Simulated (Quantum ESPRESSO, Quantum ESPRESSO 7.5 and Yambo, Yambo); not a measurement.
# A GW chain in Yambo: FeS2 (Marcasite)

Aim: the G0W0 gap of FeS2 (Marcasite) on PBE, step by step.

Method: PBE and many-body steps on it, plane waves, in Quantum ESPRESSO 7.5 and Yambo 5.3.0.

The database entry behind the starting cell differs from later determinations by our own check (an axis about 0.6 % short against later determinations), so it need not match the best structure at ambient conditions.

## (1) The structure

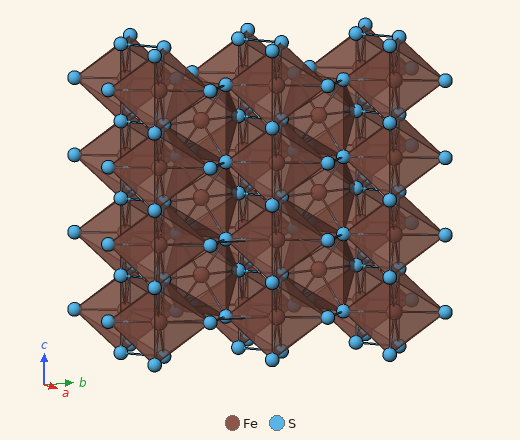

The starting structure, seen slightly off an axis (iron brown, sulfur blue). 1×2×3 cells are drawn. Some periodic images of atoms are drawn too.

The cell and positions come from the Crystallography Open Database and are kept as given unless a step says otherwise.

## (2) Ground state

This step: Quantum ESPRESSO 7.5; DFT, PBE, plane waves, norm-conserving pseudopotentials.

The ground-state density comes first.

Input file pw.in:

```
&control
  calculation = 'scf'
  prefix = 'x'
  outdir = 'o'
  pseudo_dir = 'pseudo'
/
&system
  ibrav = 0
  nat = 6
  ntyp = 2
  ecutwfc = 82.0
  nbnd = 35
  force_symmorphic = .true.
/
&electrons
  conv_thr = 1e-10
  electron_maxstep = 80
  mixing_beta = 0.5
/
ATOMIC_SPECIES
  Fe 55.845 Fe.upf
  S 32.06 S.upf
CELL_PARAMETERS angstrom
  4.4400000000 0.0000000000 0.0000000000
  0.0000000000 5.3900000000 0.0000000000
  0.0000000000 0.0000000000 3.3700000000
ATOMIC_POSITIONS crystal
  Fe 0.0000000000 0.0000000000 0.0000000000
  Fe 0.5000000000 0.5000000000 0.5000000000
  S 0.2030000000 0.3750000000 0.0000000000
  S 0.2970000000 0.8750000000 0.5000000000
  S 0.7970000000 0.6250000000 0.0000000000
  S 0.7030000000 0.1250000000 0.5000000000
K_POINTS automatic
  6 4 6 0 0 0
```

Launch:

```console
OMP_NUM_THREADS=1 mpirun -n 4 pw.x -nk 4 -in pw.in > pw.out
```

The program printed:

```text
Program PWSCF v.7.5 starts

     This program is part of the open-source Quantum ESPRESSO suite
     for quantum simulation of materials; please cite
         "P. Giannozzi et al., J. Phys.:Condens. Matter 21 395502 (2009);
         "P. Giannozzi et al., J. Phys.:Condens. Matter 29 465901 (2017);
         "P. Giannozzi et al., J. Chem. Phys. 152 154105 (2020);
     in publications or presentations arising from this work. More details at
     Message from routine setup:
     using ibrav=0 with symmetry is DISCOURAGED, use correct ibrav instead

     G-vector sticks info

     bravais-lattice index     =            0
     lattice parameter (alat)  =       8.3904  a.u.
     unit-cell volume          =     544.2497 (a.u.)^3
     number of atoms/cell      =            6
     number of atomic types    =            2
     number of electrons       =        56.00
     number of Kohn-Sham states=           35
     kinetic-energy cutoff     =      82.0000  Ry
     charge density cutoff     =     328.0000  Ry
     scf convergence threshold =      1.0E-10
     mixing beta               =       0.5000
     number of iterations used =            8  plain     mixing
     Exchange-correlation= PBE
                           (   1   4   3   4   0   0   0)

     celldm(1)=   8.390384  celldm(2)=   0.000000  celldm(3)=   0.000000
     celldm(4)=   0.000000  celldm(5)=   0.000000  celldm(6)=   0.000000

     crystal axes: (cart. coord. in units of alat)
               a(1) = (   1.000000   0.000000   0.000000 )
               a(2) = (   0.000000   1.213964   0.000000 )
               a(3) = (   0.000000   0.000000   0.759009 )

     reciprocal axes: (cart. coord. in units 2 pi/alat)
               b(1) = (  1.000000  0.000000  0.000000 )
               b(2) = (  0.000000  0.823748  0.000000 )
               b(3) = (  0.000000  0.000000  1.317507 )
     Pseudo is Norm-conserving + core correction, Zval = 16.0
     Generated using ONCVPSP code by D. R. Hamann
     Using radial grid of 1426 points,  6 beta functions with:
     Pseudo is Norm-conserving + core correction, Zval =  6.0
     Generated using ONCVPSP code by D. R. Hamann
     Using radial grid of 1146 points,  6 beta functions with:
     Fe               16.00    55.84500     Fe( 1.00)
     S                 6.00    32.06000     S ( 1.00)

      4 Sym. Ops., with inversion, found

   Cartesian axes

     site n.     atom                  positions (alat units)
         1        Fe     tau(   1) = (   0.0000000   0.0000000   0.0000000  )
         2        Fe     tau(   2) = (   0.5000000   0.6069820   0.3795045  )
         3        S      tau(   3) = (   0.2030000   0.4552365   0.0000000  )
         4        S      tau(   4) = (   0.2970000   1.0622185   0.3795045  )
         5        S      tau(   5) = (   0.7970000   0.7587275   0.0000000  )
         6        S      tau(   6) = (   0.7030000   0.1517455   0.3795045  )

     number of k points=    56
                       cart. coord. in units 2pi/alat
        k(    1) = (   0.0000000   0.0000000   0.0000000), wk =   0.0138889
        k(    2) = (   0.0000000   0.0000000   0.2195846), wk =   0.0277778
        k(    3) = (   0.0000000   0.0000000   0.4391691), wk =   0.0277778
        k(    4) = (   0.0000000   0.0000000  -0.6587537), wk =   0.0138889
        k(    5) = (   0.0000000   0.2059369   0.0000000), wk =   0.0277778
        k(    6) = (   0.0000000   0.2059369   0.2195846), wk =   0.0555556
        k(    7) = (   0.0000000   0.2059369   0.4391691), wk =   0.0555556
        k(    8) = (   0.0000000   0.2059369  -0.6587537), wk =   0.0277778
        k(    9) = (   0.0000000  -0.4118738   0.0000000), wk =   0.0138889
        k(   10) = (   0.0000000  -0.4118738   0.2195846), wk =   0.0277778
     [... 44 further rows ...]
        k(   55) = (  -0.3333333   0.2059369  -0.4391691), wk =   0.0555556
        k(   56) = (  -0.3333333   0.2059369   0.6587537), wk =   0.0277778

     Dense  grid:    54623 G-vectors     FFT dimensions: (  50,  60,  40)

     Initial potential from superposition of free atoms

     starting charge      55.9991, renormalised to      56.0000
     Starting wfcs are   36 randomized atomic wfcs

     per-process dynamical memory:    94.9 Mb

     Self-consistent Calculation

     iteration #  1     ecut=    82.00 Ry     beta= 0.50

     total energy              =    -589.13709285 Ry
     estimated scf accuracy    <       1.31979214 Ry

     iteration #  2     ecut=    82.00 Ry     beta= 0.50

     total energy              =    -588.75153348 Ry
     estimated scf accuracy    <      11.66530749 Ry

     iteration #  3     ecut=    82.00 Ry     beta= 0.50

     total energy              =    -589.84835774 Ry
     estimated scf accuracy    <       0.04241535 Ry

     iteration #  4     ecut=    82.00 Ry     beta= 0.50

     total energy              =    -589.85637076 Ry
     estimated scf accuracy    <       0.07368421 Ry

     iteration #  5     ecut=    82.00 Ry     beta= 0.50

     total energy              =    -589.85556451 Ry
     estimated scf accuracy    <       0.10319129 Ry

     iteration #  6     ecut=    82.00 Ry     beta= 0.50

     total energy              =    -589.86132441 Ry
     estimated scf accuracy    <       0.00197490 Ry

     iteration #  7     ecut=    82.00 Ry     beta= 0.50

     total energy              =    -589.86166232 Ry
     estimated scf accuracy    <       0.00011516 Ry

     iteration #  8     ecut=    82.00 Ry     beta= 0.50

     total energy              =    -589.86168584 Ry
     estimated scf accuracy    <       0.00000591 Ry

     iteration #  9     ecut=    82.00 Ry     beta= 0.50

     total energy              =    -589.86168743 Ry
     estimated scf accuracy    <       0.00000075 Ry

     iteration # 10     ecut=    82.00 Ry     beta= 0.50

     total energy              =    -589.86168756 Ry
     estimated scf accuracy    <       0.00000003 Ry

     iteration # 11     ecut=    82.00 Ry     beta= 0.50

     total energy              =    -589.86168757 Ry
     estimated scf accuracy    <          3.2E-09 Ry

     iteration # 12     ecut=    82.00 Ry     beta= 0.50

     total energy              =    -589.86168757 Ry
     estimated scf accuracy    <          6.6E-10 Ry

     iteration # 13     ecut=    82.00 Ry     beta= 0.50

     End of self-consistent calculation

          k = 0.0000 0.0000 0.0000 (  6807 PWs)   bands (ev):

   -73.9048 -73.9046 -40.0984 -40.0975 -39.9713 -39.9712 -39.9165 -39.9156
    -4.1002  -1.6923   0.1407   0.8723   5.0422   6.5173   7.1523   7.7332
     8.5072   8.6394   8.9661   9.1154   9.2920  11.2935  11.3015  11.5892
    11.7616  11.9439  11.9811  12.2306  13.8886  14.1525  15.4082  15.8072
    16.0837  16.4883  18.0455

          k = 0.0000 0.0000 0.2196 (  6801 PWs)   bands (ev):

   -73.9047 -73.9045 -40.0981 -40.0973 -39.9710 -39.9708 -39.9194 -39.9186
    -3.8553  -1.6707   0.2575   0.8970   5.3193   6.5318   7.2036   7.3630
     7.7483   8.4453   8.8085   9.1899   9.6725   9.8278  11.2434  11.6722
    11.7281  11.8364  12.4893  12.5613  14.2018  14.2370  14.9393  15.4619
    15.5975  15.9055  19.0730

          k = 0.0000 0.0000 0.4392 (  6804 PWs)   bands (ev):

   -73.9044 -73.9043 -40.0976 -40.0971 -39.9703 -39.9701 -39.9252 -39.9247
    -3.1918  -1.7943   0.5387   0.9150   5.6726   6.4218   6.7699   7.0382
     7.6602   8.0641   8.1075   8.7090   9.1917  10.3112  11.1920  11.2389
    11.6788  11.8421  12.5269  12.6717  14.0429  14.3544  14.4557  14.8270
    14.9047  15.3971  18.1933

          k = 0.0000 0.0000-0.6588 (  6846 PWs)   bands (ev):

     [... further k-points ...]

     highest occupied, lowest unoccupied level (ev):    12.7309   13.5674

!    total energy              =    -589.86168757 Ry
     estimated scf accuracy    <          1.1E-11 Ry

     The total energy is the sum of the following terms:
     one-electron contribution =    -314.97210244 Ry
     hartree contribution      =     187.86336581 Ry
     xc contribution           =     -96.79269694 Ry
     ewald contribution        =    -365.96025400 Ry

     convergence has been achieved in  13 iterations

     XML data file, charge density, pseudopotentials, collected wavefunctions

=------------------------------------------------------------------------------=
   JOB DONE.
=------------------------------------------------------------------------------=
```

The job ended after 83 s (4 MPI ranks of Intel Xeon 6975P-C (Granite Rapids), shared host; peak memory 0.6 GiB; 5.5 min of CPU time).

This step gave:

| Quantity | Value |
| --- | --- |
| total energy | -8025.4771 eV |
| gap | 0.8366 eV |
| k of the valence top | 0.3333, 0, 0.1667 |
| k of the conduction bottom | 0, -0.5, -0.5 |
| least direct gap | 1.128 eV |

The gap is indirect, with the least direct gap 0.29 eV higher.

## (3) Bands along the symmetry lines

The cheap functional maps the bands first; the places of the edges decide which points the dearer methods must see.

Input file pw.in:

```
&control
  calculation = 'bands'
  prefix = 'x'
  outdir = 'o'
  pseudo_dir = 'pseudo'
/
&system
  ibrav = 0
  nat = 6
  ntyp = 2
  ecutwfc = 82.0
  nbnd = 34
  force_symmorphic = .true.
/
&electrons
  conv_thr = 1e-9
  electron_maxstep = 80
  diago_full_acc = .true.
  diago_thr_init = 5e-6
/
ATOMIC_SPECIES
  Fe 55.845 Fe.upf
  S 32.06 S.upf
CELL_PARAMETERS angstrom
  4.4400000000 0.0000000000 0.0000000000
  0.0000000000 5.3900000000 0.0000000000
  0.0000000000 0.0000000000 3.3700000000
ATOMIC_POSITIONS crystal
  Fe 0.0000000000 0.0000000000 0.0000000000
  Fe 0.5000000000 0.5000000000 0.5000000000
  S 0.2030000000 0.3750000000 0.0000000000
  S 0.2970000000 0.8750000000 0.5000000000
  S 0.7970000000 0.6250000000 0.0000000000
  S 0.7030000000 0.1250000000 0.5000000000
K_POINTS crystal
  100
  0.00000000 0.00000000 0.00000000 1
  0.06250000 0.00000000 0.00000000 1
  0.12500000 0.00000000 0.00000000 1
  0.18750000 0.00000000 0.00000000 1
  0.25000000 0.00000000 0.00000000 1
  0.31250000 0.00000000 0.00000000 1
  0.37500000 0.00000000 0.00000000 1
  0.43750000 0.00000000 0.00000000 1
  0.50000000 0.00000000 0.00000000 1
  0.50000000 0.06250000 0.00000000 1
  0.50000000 0.12500000 0.00000000 1
  0.50000000 0.18750000 0.00000000 1
  0.50000000 0.25000000 0.00000000 1
  0.50000000 0.31250000 0.00000000 1
  0.50000000 0.37500000 0.00000000 1
  0.50000000 0.43750000 0.00000000 1
  0.50000000 0.50000000 0.00000000 1
  0.43750000 0.50000000 0.00000000 1
  0.37500000 0.50000000 0.00000000 1
  0.31250000 0.50000000 0.00000000 1
  0.25000000 0.50000000 0.00000000 1
  0.18750000 0.50000000 0.00000000 1
  0.12500000 0.50000000 0.00000000 1
  0.06250000 0.50000000 0.00000000 1
  0.00000000 0.50000000 0.00000000 1
  0.00000000 0.43750000 0.00000000 1
  0.00000000 0.37500000 0.00000000 1
  0.00000000 0.31250000 0.00000000 1
  0.00000000 0.25000000 0.00000000 1
  0.00000000 0.18750000 0.00000000 1
  0.00000000 0.12500000 0.00000000 1
  0.00000000 0.06250000 0.00000000 1
  0.00000000 0.00000000 0.00000000 1
  0.00000000 0.00000000 0.06250000 1
  0.00000000 0.00000000 0.12500000 1
  0.00000000 0.00000000 0.18750000 1
  0.00000000 0.00000000 0.25000000 1
  0.00000000 0.00000000 0.31250000 1
  0.00000000 0.00000000 0.37500000 1
  0.00000000 0.00000000 0.43750000 1
  0.00000000 0.00000000 0.50000000 1
  0.06250000 0.00000000 0.50000000 1
  0.12500000 0.00000000 0.50000000 1
  0.18750000 0.00000000 0.50000000 1
  0.25000000 0.00000000 0.50000000 1
  0.31250000 0.00000000 0.50000000 1
  0.37500000 0.00000000 0.50000000 1
  0.43750000 0.00000000 0.50000000 1
  0.50000000 0.00000000 0.50000000 1
  0.50000000 0.06250000 0.50000000 1
  0.50000000 0.12500000 0.50000000 1
  0.50000000 0.18750000 0.50000000 1
  0.50000000 0.25000000 0.50000000 1
  0.50000000 0.31250000 0.50000000 1
  0.50000000 0.37500000 0.50000000 1
  0.50000000 0.43750000 0.50000000 1
  0.50000000 0.50000000 0.50000000 1
  0.43750000 0.50000000 0.50000000 1
  0.37500000 0.50000000 0.50000000 1
  0.31250000 0.50000000 0.50000000 1
  0.25000000 0.50000000 0.50000000 1
  0.18750000 0.50000000 0.50000000 1
  0.12500000 0.50000000 0.50000000 1
  0.06250000 0.50000000 0.50000000 1
  0.00000000 0.50000000 0.50000000 1
  0.00000000 0.43750000 0.50000000 1
  0.00000000 0.37500000 0.50000000 1
  0.00000000 0.31250000 0.50000000 1
  0.00000000 0.25000000 0.50000000 1
  0.00000000 0.18750000 0.50000000 1
  0.00000000 0.12500000 0.50000000 1
  0.00000000 0.06250000 0.50000000 1
  0.00000000 0.00000000 0.50000000 1
  0.50000000 0.00000000 0.00000000 1
  0.50000000 0.00000000 0.06250000 1
  0.50000000 0.00000000 0.12500000 1
  0.50000000 0.00000000 0.18750000 1
  0.50000000 0.00000000 0.25000000 1
  0.50000000 0.00000000 0.31250000 1
  0.50000000 0.00000000 0.37500000 1
  0.50000000 0.00000000 0.43750000 1
  0.50000000 0.00000000 0.50000000 1
  0.00000000 0.50000000 0.00000000 1
  0.00000000 0.50000000 0.06250000 1
  0.00000000 0.50000000 0.12500000 1
  0.00000000 0.50000000 0.18750000 1
  0.00000000 0.50000000 0.25000000 1
  0.00000000 0.50000000 0.31250000 1
  0.00000000 0.50000000 0.37500000 1
  0.00000000 0.50000000 0.43750000 1
  0.00000000 0.50000000 0.50000000 1
  0.50000000 0.50000000 0.00000000 1
  0.50000000 0.50000000 0.06250000 1
  0.50000000 0.50000000 0.12500000 1
  0.50000000 0.50000000 0.18750000 1
  0.50000000 0.50000000 0.25000000 1
  0.50000000 0.50000000 0.31250000 1
  0.50000000 0.50000000 0.37500000 1
  0.50000000 0.50000000 0.43750000 1
  0.50000000 0.50000000 0.50000000 1
```

The program printed:

```text
[banner, memory and clock lines left out]
Program PWSCF v.7.5 starts

     Atomic positions and unit cell read from directory:
     o/x.save/

     Message from routine setup:
     using ibrav=0 with symmetry is DISCOURAGED, use correct ibrav instead

     G-vector sticks info

     bravais-lattice index     =            0
     lattice parameter (alat)  =       8.3904  a.u.
     unit-cell volume          =     544.2497 (a.u.)^3
     number of atoms/cell      =            6
     number of atomic types    =            2
     number of electrons       =        56.00
     number of Kohn-Sham states=           34
     kinetic-energy cutoff     =      82.0000  Ry
     charge density cutoff     =     328.0000  Ry
     Exchange-correlation= PBE
                           (   1   4   3   4   0   0   0)

     celldm(1)=   8.390384  celldm(2)=   0.000000  celldm(3)=   0.000000
     celldm(4)=   0.000000  celldm(5)=   0.000000  celldm(6)=   0.000000

     crystal axes: (cart. coord. in units of alat)
               a(1) = (   1.000000   0.000000   0.000000 )
               a(2) = (   0.000000   1.213964   0.000000 )
               a(3) = (   0.000000   0.000000   0.759009 )

     reciprocal axes: (cart. coord. in units 2 pi/alat)
               b(1) = (  1.000000  0.000000  0.000000 )
               b(2) = (  0.000000  0.823748  0.000000 )
               b(3) = (  0.000000  0.000000  1.317507 )
     Pseudo is Norm-conserving + core correction, Zval = 16.0
     Generated using ONCVPSP code by D. R. Hamann
     Using radial grid of 1426 points,  6 beta functions with:
     Pseudo is Norm-conserving + core correction, Zval =  6.0
     Generated using ONCVPSP code by D. R. Hamann
     Using radial grid of 1146 points,  6 beta functions with:
     Fe               16.00    55.84500     Fe( 1.00)
     S                 6.00    32.06000     S ( 1.00)

      4 Sym. Ops., with inversion, found

   Cartesian axes

     site n.     atom                  positions (alat units)
         1        Fe     tau(   1) = (   0.0000000   0.0000000   0.0000000  )
         2        Fe     tau(   2) = (   0.5000000   0.6069820   0.3795045  )
         3        S      tau(   3) = (   0.2030000   0.4552365   0.0000000  )
         4        S      tau(   4) = (   0.2970000   1.0622185   0.3795045  )
         5        S      tau(   5) = (   0.7970000   0.7587275   0.0000000  )
         6        S      tau(   6) = (   0.7030000   0.1517455   0.3795045  )

     number of k points=   100

     Number of k-points >= 100: set verbosity='high' to print them.

     Dense  grid:    54623 G-vectors     FFT dimensions: (  50,  60,  40)

     The potential is recalculated from file :
     o/x.save/charge-density

     Starting wfcs are   36 randomized atomic wfcs

     Band Structure Calculation

     End of band structure calculation

     Number of k-points >= 100: set verbosity='high' to print the bands.

     XML data file, pseudopotentials, collected wavefunctions
```

Elapsed: 34 s, on 4 MPI ranks; peak memory 0.37 GiB.

This step gave:

```yaml
gap: 0.7870 eV
k_of_the_valence_top: 0.4375, 0, 0
k_of_the_conduction_bottom: 0, 0.5, 0.5
least_direct_gap: 1.118 eV
```

The gap is 0.787 eV, −0.050 eV from the run before at this level.

The electronic bands at the labelled points (eV, zero at the top of the highest filled band):

```tsv
point	band 25	band 26	band 27	band 28	band 29	band 30	band 31	band 32
Γ	-1.02	-0.84	-0.80	-0.55	1.11	1.37	2.63	3.03
X	-0.73	-0.73	-0.14	-0.14	1.73	1.73	1.81	1.81
S	-1.20	-1.20	-0.97	-0.97	1.33	1.33	1.92	1.92
Y	-0.89	-0.89	-0.36	-0.36	1.08	1.08	2.39	2.39
Γ	-1.02	-0.84	-0.80	-0.55	1.11	1.37	2.63	3.03
Z	-0.96	-0.96	-0.41	-0.41	1.42	1.42	1.63	1.63
U	-0.83	-0.83	-0.35	-0.35	1.46	1.46	1.82	1.82
R	-0.67	-0.67	-0.37	-0.37	1.53	1.53	2.04	2.04
T	-1.50	-1.50	-0.38	-0.38	0.79	0.79	2.17	2.17
Z	-0.96	-0.96	-0.41	-0.41	1.42	1.42	1.63	1.63
jump to X	-0.73	-0.73	-0.14	-0.14	1.73	1.73	1.81	1.81
U	-0.83	-0.83	-0.35	-0.35	1.46	1.46	1.82	1.82
jump to Y	-0.89	-0.89	-0.36	-0.36	1.08	1.08	2.39	2.39
T	-1.50	-1.50	-0.38	-0.38	0.79	0.79	2.17	2.17
jump to S	-1.20	-1.20	-0.97	-0.97	1.33	1.33	1.92	1.92
R	-0.67	-0.67	-0.37	-0.37	1.53	1.53	2.04	2.04
```

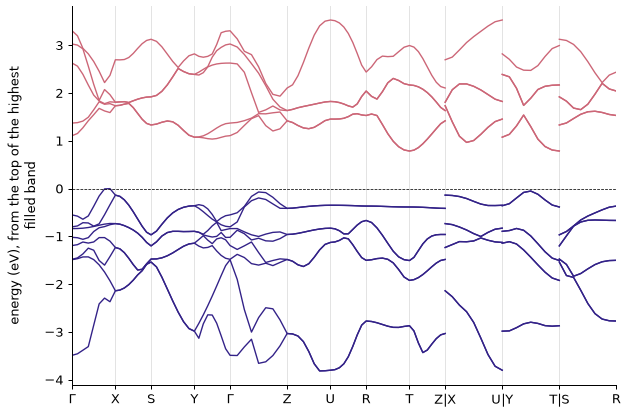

Electronic bands along the path; lines of filled and empty bands in two colours.

[end of part 1 of 3]

[Paths, hosts, dates, memory and timing lines, banners, echoed tables and standing remarks are left out of the program output.]

[Logs are printed without paths, hosts, clocks, repeated set-up lines and the standing remarks that a program may print on its own settings, such as how far it seeks lower states.]

[Runs of the session that timed out or met a known fault of the program may be left out.]

[Hosts, paths, dates, database ids (printed as entryN), source tags and the programs' standing remarks are cut or masked in the printed files.]
